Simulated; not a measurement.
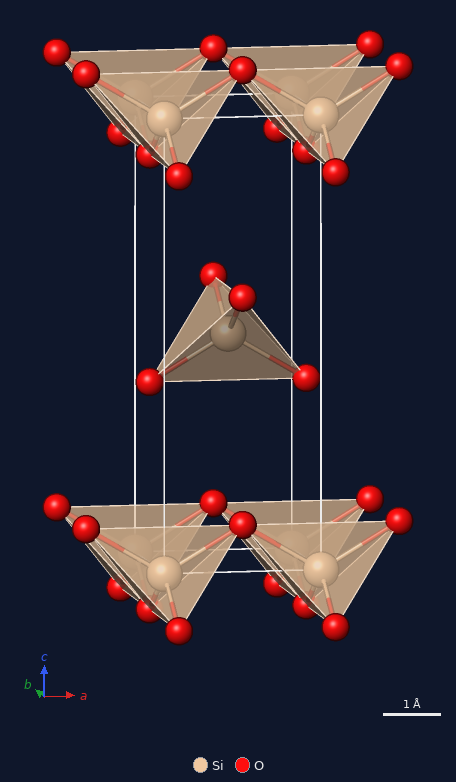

Fig. 1: The structure as given in the input (polyhedral view of the cell of the calculation, seen slightly off an axis; polyhedra are completed across the faces of the cell).

Geometry relaxation, with input and output: SiO$_{2}$

The run: geometry relaxation of SiO$_{2}$ (P4₂/nmc, 6 atoms in the cell). Method and program: DFT r2SCAN, scalar-relativistic, plane waves, PAW, no spin polarisation.

The structure was made by swapping elements on the sites of another compound; it need not be a known phase. It belongs to a series of runs on one base structure; here: Zr -> Si on all its sites, cell and atoms relaxed.

**What the program printed**
```
Engine: dft, aarch64-unknown-linux-gnu
Pseudopotentials: kind: paw
Pseudopotential: Si, paw, valence charge 4, recommended cutoff 500 eV (meta_gga), Si.paw
Pseudopotential: O, paw, valence charge 6, recommended cutoff 500 eV (meta_gga), O.paw
Functional definition: r2SCAN
  parameter k0 = 0.174
  parameter k1 = 0.065
  parameter a1 = 4.9479
  exchange = r2scan_x(k0 = k0, k1 = k1, a1 = a1)
  correlation = r2scan_c
Crystal: 6 atoms, lattice volume = 65.034 Å³
Basis set: ecut = 500 eV, 1661 PW (Γ), exchange–correlation on 96×96×240 points (64 copies of the dense FFT grid, shifted against one another)
Bands: 22, of which v1, the nominal top of the filled ones, is band 16 counted from 1 (15 counted from 0)
Symmetry: 16 space group operations
Space group: P42/nmc (ITA 137), of the structure as read, at distance tolerance 4.0e-5 Å
k-points: 45 of 256
Non-local potential: Si, projectors of the file, l = 0: 2, l = 1: 2, l = 2: 2
Non-local potential: O, projectors of the file, l = 0: 2, l = 1: 2, l = 2: 1
PAW form: soft (Blöchl's): semilocal exchange-correlation on the pseudo side does not see the compensation charge
PAW frozen core: Si, regenerated for the run's functional (the file was generated under x = pbe(κ = 0.804, μ = 0.2195149727645171), c = pbe(β = 0.06672455060314922))
PAW frozen core: O, regenerated for the run's functional (the file was generated under x = pbe(κ = 0.804, μ = 0.2195149727645171), c = pbe(β = 0.06672455060314922))
PAW one-centre angular grid: Si, 302 points (default); XC on 160 Gauss nodes
PAW one-centre angular grid: O, 302 points (default); XC on 160 Gauss nodes
Initial density: superposition of atomic densities (neutral atoms: chi_scale 0, normalization atom), corrected by the library's trained network
Initial wavefunctions: pseudopotential atomic-orbital guess
Functional: x = r2scan, c = r2scan; τ floored in thin density (d = 2e-4 eV/Å³)
SCF iter   1: F=—  HF=-3558.543774 eV  |F-HF|=—  |Δ(HF+E_count)|=         —  Δρ=8.42e-3  dr2=4.97e-2  dr2_τ=5.24e-1  ethr=1.77e-3  ⟨swp⟩=6.9  Hψ=5749  notcnv=0
preconditioner: auto → Resta (q_TF=auto, 2.424 Å⁻¹)  ε∞=3.1  [insulator: Δε(μ)=5.961 eV  Ē_g=17.918 eV  σ=0.020 eV  W_gap=1.00  n_scr=18 (ndim 8)  ℏωp=26.0 eV  f_vac=0.003  D(μ)=0.00/eV (n_scr^D=0)  ε∞_Penn≈3.1]
SCF iter   2: F=—  HF=-3558.711051 eV  |F-HF|=—  |Δ(HF+E_count)|=   1.67e-1  Δρ=5.29e-3  dr2=1.31e-2  dr2_τ=1.07e-3  ethr=1.55e-4  ⟨swp⟩=3.0  Hψ=2422  notcnv=0  defer=90
SCF iter   3: F=—  HF=-3558.709061 eV  |F-HF|=—  |Δ(HF+E_count)|=   1.99e-3  Δρ=7.95e-4  dr2=3.97e-4  dr2_τ=8.97e-5  ethr=4.09e-5  ⟨swp⟩=2.1  Hψ=1632  notcnv=0  defer=90
SCF iter   4: F=—  HF=-3558.709034 eV  |F-HF|=—  |Δ(HF+E_count)|=   2.69e-5  Δρ=2.26e-4  dr2=1.37e-5  dr2_τ=1.96e-6  ethr=1.24e-6  ⟨swp⟩=2.7  Hψ=1824  notcnv=0  defer=90
SCF iter   5: F=—  HF=-3558.709040 eV  |F-HF|=—  |Δ(HF+E_count)|=   6.06e-6  Δρ=7.82e-5  dr2=3.99e-6  dr2_τ=1.78e-7  ethr=4.27e-8  ⟨swp⟩=2.0  Hψ=1475  notcnv=0  defer=90
SCF iter   6: F=—  HF=-3558.709040 eV  |F-HF|=—  |Δ(HF+E_count)|=   4.11e-7  Δρ=1.75e-5  dr2=2.19e-7  dr2_τ=3.52e-9  ethr=1.25e-8  ⟨swp⟩=3.0  Hψ=1857  notcnv=0  defer=90
SCF iter   7: F=-3558.709040 eV  HF=-3558.709040 eV  |F-HF|=1.69e-9  |Δ(HF+E_count)|=   1.09e-8  Δρ=1.58e-6  dr2=1.40e-9  dr2_τ=1.22e-10  ethr=3.13e-10  ⟨swp⟩=10.1  Hψ=4534  notcnv=0
SCF 1 converged in 7 iterations: F = -3558.709040 eV  dr2 = 1.40e-9
  greatest PAW one-centre occupation: 0.871 electrons in one spin orbital (limit 2), on the O atom at site 5 (counted from 0), in its partial waves of l = 0
relax step   1: F+E_penalty+E_count = -3558.70903993 eV  Δ(F+E_penalty+E_count) = +0.000e0 eV  max|allowed force component| = 1.553e-2 eV/Å  Δτ_max = 0.0000 Å  P = +0.222 GPa  Ω = 65.034 Å³  (7 SCF iters, dr2 threshold 1.00e-7 eV, accepted)
Crystal: 6 atoms, lattice volume = 65.249 Å³
Initial density: handed on by an earlier stage of this run
Initial wavefunctions: those handed on with the density
iter 1 solved again at ethr=4.53e-7 eV; its pass at ethr=3.10e-3 eV (dr2=1.45e-4 eV) is discarded
SCF iter   1: F=—  HF=-3558.708623 eV  |F-HF|=—  |Δ(HF+E_count)|=         —  Δρ=4.97e-4  dr2=1.16e-4  dr2_τ=1.34e-3  ethr=4.53e-7  ⟨swp⟩=2.0  Hψ=5744  notcnv=0
preconditioner: auto → Resta (q_TF=auto, 2.423 Å⁻¹)  ε∞=3.1  [insulator: Δε(μ)=5.932 eV  Ē_g=17.821 eV  σ=0.020 eV  W_gap=1.00  n_scr=18 (ndim 8)  ℏωp=26.0 eV  f_vac=0.009  D(μ)=0.00/eV (n_scr^D=0)  ε∞_Penn≈3.1]
SCF iter   2: F=—  HF=-3558.709059 eV  |F-HF|=—  |Δ(HF+E_count)|=   4.36e-4  Δρ=2.73e-4  dr2=2.15e-5  dr2_τ=3.41e-6  ethr=3.61e-7  ⟨swp⟩=2.0  Hψ=1980  notcnv=0
SCF iter   3: F=—  HF=-3558.709065 eV  |F-HF|=—  |Δ(HF+E_count)|=   5.88e-6  Δρ=8.36e-5  dr2=2.58e-6  dr2_τ=3.66e-7  ethr=6.71e-8  ⟨swp⟩=2.0  Hψ=1453  notcnv=0
SCF iter   4: F=-3558.709066 eV  HF=-3558.709066 eV  |F-HF|=3.79e-8  |Δ(HF+E_count)|=   1.33e-6  Δρ=1.37e-5  dr2=1.02e-7  dr2_τ=7.62e-9  ethr=5.33e-10  ⟨swp⟩=3.4  Hψ=4341  notcnv=0
SCF 2 converged in 4 iterations: F = -3558.709066 eV  dr2 = 1.02e-7
relax step   2: F+E_penalty+E_count = -3558.70906647 eV  Δ(F+E_penalty+E_count) = -2.655e-5 eV  max|allowed force component| = 1.418e-2 eV/Å  Δτ_max = 0.0024 Å  P = +0.097 GPa  Ω = 65.249 Å³  energy of the carried Pulay correction = -1.025e-4 eV  (4 SCF iters, dr2 threshold 1.71e-7 eV, accepted)
Crystal: 6 atoms, lattice volume = 65.359 Å³
iter 1 solved again at ethr=1.30e-7 eV; its pass at ethr=3.10e-3 eV (dr2=4.15e-5 eV) is discarded
SCF iter   1: F=—  HF=-3558.708949 eV  |F-HF|=—  |Δ(HF+E_count)|=         —  Δρ=2.58e-4  dr2=3.45e-5  dr2_τ=2.82e-4  ethr=1.30e-7  ⟨swp⟩=2.1  Hψ=5579  notcnv=0
preconditioner: auto → Resta (q_TF=auto, 2.422 Å⁻¹)  ε∞=3.1  [insulator: Δε(μ)=5.932 eV  Ē_g=17.819 eV  σ=0.020 eV  W_gap=1.00  n_scr=18 (ndim 8)  ℏωp=26.0 eV  f_vac=0.011  D(μ)=0.00/eV (n_scr^D=0)  ε∞_Penn≈3.1]
SCF iter   2: F=—  HF=-3558.709041 eV  |F-HF|=—  |Δ(HF+E_count)|=   9.24e-5  Δρ=1.36e-4  dr2=5.76e-6  dr2_τ=9.56e-7  ethr=1.08e-7  ⟨swp⟩=2.0  Hψ=1935  notcnv=0
SCF iter   3: F=—  HF=-3558.709044 eV  |F-HF|=—  |Δ(HF+E_count)|=   2.35e-6  Δρ=4.82e-5  dr2=9.35e-7  dr2_τ=9.46e-8  ethr=1.80e-8  ⟨swp⟩=1.0  Hψ=990  notcnv=0
SCF iter   4: F=-3558.709044 eV  HF=-3558.709044 eV  |F-HF|=8.05e-9  |Δ(HF+E_count)|=   5.52e-7  Δρ=6.88e-6  dr2=2.14e-8  dr2_τ=2.08e-9  ethr=1.98e-10  ⟨swp⟩=3.3  Hψ=4372  notcnv=0
SCF 3 converged in 4 iterations: F = -3558.709044 eV  dr2 = 2.14e-8
relax step   3: F+E_penalty+E_count = -3558.70904418 eV  Δ(F+E_penalty+E_count) = +2.229e-5 eV  max|allowed force component| = 8.866e-3 eV/Å  Δτ_max = 0.0011 Å  P = +0.013 GPa  Ω = 65.359 Å³  energy of the carried Pulay correction = -1.550e-4 eV  (4 SCF iters, dr2 threshold 6.34e-8 eV, accepted)
Initial wavefunctions: pseudopotential atomic-orbital guess (no wavefunctions were taken with the density)
iter 1 solved again at ethr=2.28e-7 eV; its pass at ethr=3.10e-3 eV (dr2=7.30e-5 eV) is discarded
SCF iter   1: F=—  HF=-3558.709091 eV  |F-HF|=—  |Δ(HF+E_count)|=         —  Δρ=1.19e-4  dr2=2.06e-7  dr2_τ=8.41e-8  ethr=2.28e-7  ⟨swp⟩=3.0  Hψ=8436  notcnv=0
preconditioner: auto → Resta (q_TF=auto, 2.422 Å⁻¹)  ε∞=3.1  [insulator: Δε(μ)=5.935 eV  Ē_g=17.822 eV  σ=0.020 eV  W_gap=1.00  n_scr=18 (ndim 8)  ℏωp=26.0 eV  f_vac=0.010  D(μ)=0.00/eV (n_scr^D=0)  ε∞_Penn≈3.1]
SCF iter   2: F=—  HF=-3558.709175 eV  |F-HF|=—  |Δ(HF+E_count)|=   8.39e-5  Δρ=5.98e-5  dr2=5.49e-8  dr2_τ=1.30e-6  ethr=6.44e-10  ⟨swp⟩=2.0  Hψ=1708  notcnv=0
SCF iter   3: F=—  HF=-3558.709188 eV  |F-HF|=—  |Δ(HF+E_count)|=   1.33e-5  Δρ=3.57e-6  dr2=4.68e-9  dr2_τ=1.64e-9  ethr=1.72e-10  ⟨swp⟩=2.0  Hψ=1710  notcnv=0
SCF iter   4: F=-3558.709188 eV  HF=-3558.709188 eV  |F-HF|=5.47e-10  |Δ(HF+E_count)|=   6.47e-9  Δρ=6.72e-7  dr2=1.83e-10  dr2_τ=6.15e-11  ethr=1.00e-12  ⟨swp⟩=3.6  Hψ=4344  notcnv=0
SCF 4 converged in 4 iterations: F = -3558.709188 eV  dr2 = 1.83e-10
  greatest PAW one-centre occupation: 0.871 electrons in one spin orbital (limit 2), on the O atom at site 4 (counted from 0), in its partial waves of l = 0
relax step   4: F+E_penalty+E_count = -3558.70918850 eV  Δ(F+E_penalty+E_count) = -1.443e-4 eV  max|allowed force component| = 8.807e-3 eV/Å  Δτ_max = 0.0000 Å  P = +0.009 GPa  Ω = 65.359 Å³  stress off target by 6.92e-2 GPa  SCF on the basis re-selected at this cell (its energy is not comparable with the rows above)  (4 SCF iters)
```

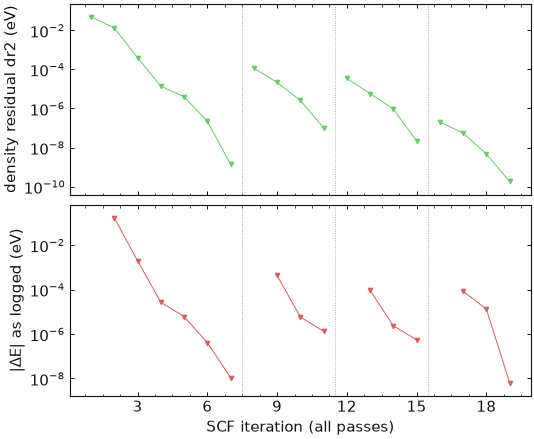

Fig. 2: Convergence of the self-consistent field: density residual dr2 and size of the energy change against the SCF iteration. The dotted lines part the SCF passes of the relaxation: geometry steps, rejected trials and re-solves on a re-selected basis. The passes take 7, 4, 4 and 4 iterations.

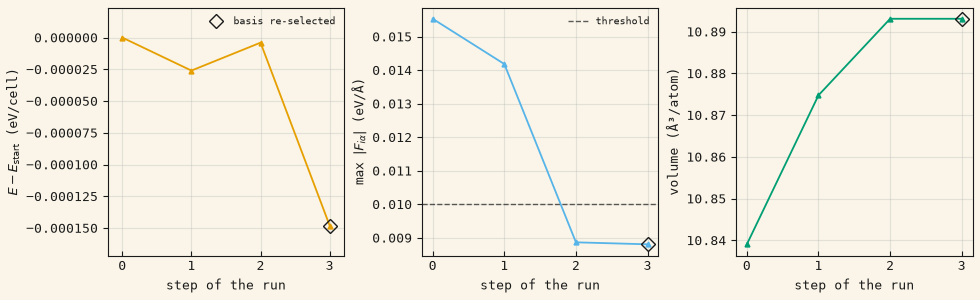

Fig. 3: Progress of the relaxation, step by step (the first geometry is step 0 here and step 1 in the log). The atoms keep their places relative to the cell (all moves are under 0.005 Å). Cell: a = b stay at 2.826 Å, c 8.145 → 8.183 Å (+0.5 %). Volume +0.5 %. The space group stays P4_2/nmc (No. 137). The energy falls by next to nothing (0.0 meV per cell of the calculation) in 2 geometry steps. Largest force component: 0.016 eV/Å at the start, 0.0088 eV/Å at the end. Pressure: 0.22 GPa at the start and 0.01 GPa at the end. A last SCF at the same geometry on a re-selected plane-wave basis shifts the energy by −0.1 meV per cell of the calculation. (Atoms are counted from 1 in the order of the input.)

```
basis re-selected at this cell: Δ(F+E_penalty+E_count) = -1.443e-4 eV, ΔP = -0.003 GPa vs the last step (what re-selecting the basis moved, of the pressure what is left beyond the Pulay correction that the steps carried, after the strain that the cell walked since its last selection, with what the two solves' SCF thresholds leave and, on support functions, any second-order correction that the steps lacked; it is no measure of the basis error at this ecutwfc). This SCF's stress stands 6.92e-2 GPa from its target on what of the cell is left free (relax.cell.stress_tol is 1.00e-1 GPa) and its largest allowed force component is 8.81e-3 eV/Å (relax.f_tol is 1.00e-2 eV/Å): within both
SCF converged after 4 iterations
Free energy (F): -3558.709188 eV
Harris-Foulkes:  -3558.709188 eV  (|F-HF|=5.47e-10)
Internal energy: -3558.709188 eV  (E = F + TS)
E sigma→0 (E₀):  -3558.709188 eV
Fermi energy:    6.853340 eV
--- Per-component energies (eV) ---
  E_band       = -105.154702
  E_kinetic    = 809.393245
  E_local      = -1720.224952  (includes V_loc(G=0)·N_el)
  E_nonlocal   = 235.366713
  E_hartree    = 612.626732
  E_xc         = -401.003523
  E_vxc        = -530.478424  (∫ρ·V_xc dr)
  E_paw        = -1682.450337  (= ΣΔE_a)
  E_vpaw       = -157.439407  (= ΣTr[D̂ρ^β])
  E_aug_tail   = 0.003864  (compensation charges beyond the density's cutoff)
  E_vtau       = 32.970291  (kinetic-family band-sum trace: ∫τ·v_τ [+ j·A + Jᵃ·Aᵃ] dr)
  E_ewald      = -1412.140301
  E_core_change = -0.280630  (= ΣΔE_core)
  E_smearing   = -0.000000  (= −TS)
  E_closure    = 0.000000  (closes the sum)
  Σ components = -3558.709188   (vs F -3558.709188, Δ=0.00e0)
--- Forces (eV/Å), atoms counted from 1 ---
  atom   1  Si     0.00000000     0.00000000    -0.00000000
  atom   2  Si     0.00000000     0.00000000     0.00000000
  atom   3  O      0.00000000     0.00000000    -0.00880662
  atom   4  O      0.00000000     0.00000000    -0.00880662
  atom   5  O      0.00000000     0.00000000     0.00880662
  atom   6  O      0.00000000     0.00000000     0.00880662
  max |Σ_I F_I| component: 3.47e-16 eV/Å
--- Stress (GPa, compression-positive) ---
       -0.020398       0.000000       0.000000
        0.000000      -0.020398       0.000000
        0.000000       0.000000       0.069160
  P = ⅓ Tr σ = 0.0095 GPa (0.095 kbar)
--- Band table (eV; the first three rows and the last of 45) ---
  k-point 0: bands = ["-16.9996", "-16.8344", "-14.4378", "-14.1913", "-0.5796", "-0.5796", "-0.4600", "-0.4600", "-0.2471", "0.7913", "0.8257", "2.3580", "3.3145", "3.3145", "3.5212", "3.5212", "9.8210", "11.3471", "11.3984", "12.1803", "17.9372", "17.9987"]
  k-point 1: bands = ["-16.9771", "-16.8606", "-14.3999", "-14.2258", "-0.5751", "-0.5751", "-0.4649", "-0.4649", "-0.1776", "0.3646", "1.3184", "2.2089", "3.3233", "3.3233", "3.5127", "3.5127", "10.0280", "11.1345", "11.4655", "12.0542", "17.7278", "17.8445"]
  k-point 2: bands = ["-16.9206", "-16.9206", "-14.3111", "-14.3111", "-0.5703", "-0.5703", "-0.4702", "-0.4702", "0.0291", "0.0291", "1.8214", "1.8214", "3.3331", "3.3331", "3.5033", "3.5033", "10.5539", "10.5539", "11.7560", "11.7560", "17.6971", "17.6971"]
  k-point 44: bands = ["-14.5589", "-14.5589", "-14.5589", "-14.5589", "-4.5443", "-4.5443", "-1.2336", "-1.2336", "-0.0303", "-0.0303", "1.5387", "1.5387", "1.5387", "1.5387", "3.1746", "3.1746", "12.6776", "12.6776", "12.6776", "12.6776", "18.3131", "18.3131"]
--- Relaxed structure (3 steps of the walk, 3 accepted, 1 SCFs on fresh bases) ---
  F+E_penalty+E_count = -3558.70918850 eV   max|allowed force component| = 8.807e-3 eV/Å   (the final SCF, on the basis selected at the relaxed cell)
  cell:  # Å, volume = 65.3585 Å³
    - [2.8260942172615846, 0.0, 0.0]
    - [0.0, 2.8260942172615846, 0.0]
    - [0.0, 0.0, 8.18331043714135]
  atoms:
    - { symbol: Si, position: [1.4199604699459667e-36, 0.0, -8.874061048200217e-21] }
    - { symbol: Si, position: [0.5, 0.5, 0.5] }
    - { symbol: O, position: [1.4199604699459667e-36, 0.5, 0.39797996901040855] }
    - { symbol: O, position: [-2.839920939891934e-36, 0.5, 0.8979799690104084] }
    - { symbol: O, position: [0.5, 0.0, 0.6020200309895916] }
    - { symbol: O, position: [0.5, 0.0, 0.10202003098959142] }
```

**Trajectory as extended XYZ (Å, eV, eV/Å), 4 frames, from step=1 to step=4**
```
6
Lattice="2.8257 0.0000 0.0000 0.0000 2.8257 0.0000 0.0000 0.0000 8.1451" Properties=species:S:1:pos:R:3:forces:R:3 step=1 energy=-3558.70904 pressure_GPa=0.22
Si    0.0000    0.0000    0.0000    0.0000   0.0000   0.0000
Si    1.4128    1.4128    4.0726    0.0000   0.0000   0.0000
O     0.0000    1.4128    3.2381    0.0000   0.0000  -0.0155
O     0.0000    1.4128    7.3106    0.0000   0.0000  -0.0155
O     1.4128    0.0000    4.9070    0.0000   0.0000   0.0155
O     1.4128    0.0000    0.8345    0.0000   0.0000   0.0155
6
Lattice="2.8260 0.0000 0.0000 0.0000 2.8260 0.0000 0.0000 0.0000 8.1699" Properties=species:S:1:pos:R:3:forces:R:3 step=2 energy=-3558.70907 pressure_GPa=0.10
Si    0.0000    0.0000    0.0000    0.0000   0.0000   0.0000
Si    1.4130    1.4130    4.0849    0.0000   0.0000   0.0000
O     0.0000    1.4130    3.2504    0.0000   0.0000  -0.0142
O     0.0000    1.4130    7.3353    0.0000   0.0000  -0.0142
O     1.4130    0.0000    4.9195    0.0000   0.0000   0.0142
O     1.4130    0.0000    0.8346    0.0000   0.0000   0.0142
6
Lattice="2.8261 0.0000 0.0000 0.0000 2.8261 0.0000 0.0000 0.0000 8.1833" Properties=species:S:1:pos:R:3:forces:R:3 step=3 energy=-3558.70904 pressure_GPa=0.01
Si    0.0000    0.0000    0.0000    0.0000   0.0000   0.0000
Si    1.4130    1.4130    4.0917    0.0000   0.0000   0.0000
O     0.0000    1.4130    3.2568    0.0000   0.0000  -0.0089
O     0.0000    1.4130    7.3484    0.0000   0.0000  -0.0089
O     1.4130    0.0000    4.9265    0.0000   0.0000   0.0089
O     1.4130    0.0000    0.8349    0.0000   0.0000   0.0089
6
Lattice="2.8261 0.0000 0.0000 0.0000 2.8261 0.0000 0.0000 0.0000 8.1833" Properties=species:S:1:pos:R:3:forces:R:3 step=4 energy=-3558.70919 pressure_GPa=0.01
Si    0.0000    0.0000    0.0000    0.0000   0.0000   0.0000
Si    1.4130    1.4130    4.0917    0.0000   0.0000   0.0000
O     0.0000    1.4130    3.2568    0.0000   0.0000  -0.0088
O     0.0000    1.4130    7.3484    0.0000   0.0000  -0.0088
O     1.4130    0.0000    4.9265    0.0000   0.0000   0.0088
O     1.4130    0.0000    0.8349    0.0000   0.0000   0.0088
```

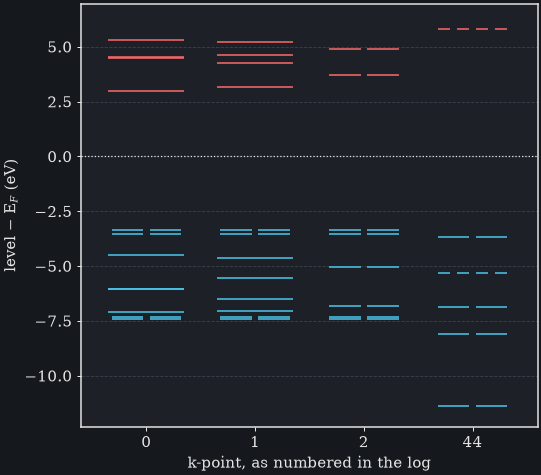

Fig. 4: Kohn–Sham levels near the Fermi level (dotted) at the few k-points that the log prints; levels within 0.02 eV of each other stand side by side. Among these points the highest filled and lowest empty levels are 6.30 eV apart; the gap on the full mesh, 5.94 eV, has an edge at a point that isn't printed.

This output came from the following input.

**The input**
```yaml
crystal:
  lattice:
    - [2.8256801057, 0.0, 0.0]
    - [0.0, 2.8256801057, 0.0]
    - [0.0, 0.0, 8.1451034019]
  atoms:
    - { symbol: Si, position: [0.0, 0.0, 0.0] }
    - { symbol: Si, position: [0.5, 0.5, 0.5] }
    - { symbol: O, position: [0.0, 0.5, 0.39755079] }
    - { symbol: O, position: [0.0, 0.5, 0.89755079] }
    - { symbol: O, position: [0.5, 0.0, 0.60244921] }
    - { symbol: O, position: [0.5, 0.0, 0.10244921] }
basis:
  ecutwfc: 500
kpoints:
  mp_grid: { grid: [8, 8, 4] }
hamiltonian:
  xc: r2scan
scf:
  occupations: { method: gaussian, width: 0.02 }
output:
  forces: true
  stress: true
  eigenvalues: true
relax:
  adjacent_minimum: "off"
  f_tol: 0.01
  max_steps: 60
  cell: { stress_tol: 0.1 }
```

Command:
```bash
dft run input.yaml --threads 2 --pin off --max-ram 5120MiB --backend cpu --events-out ev --progress --plain --runs-dir out
```

**Results in brief**

| quantity | value |
| --- | --- |
| outcome | converged |
| space group (tolerance 0.01 Å) | P4₂/nmc (137) |
| electrons treated | 32 |
| free energy | −3558.7092 eV |
| Fermi energy | 6.853 eV |
| gap on the k-point mesh | 5.94 eV |
| pressure | 0.01 GPa |
| final volume | 65.36 Å³ |
| largest force (length of the vector) at the end | 0.009 eV/Å |
| final cell | a = 2.826 Å, b = 2.826 Å, c = 8.183 Å, α = 90.00°, β = 90.00°, γ = 90.00° |
| hardware | 2 threads of Arm Neoverse V2, 128 GiB of memory available, shared host |
| wall time | 17 s (CPU time 33 s) |
| peak memory | 0.52 GiB |
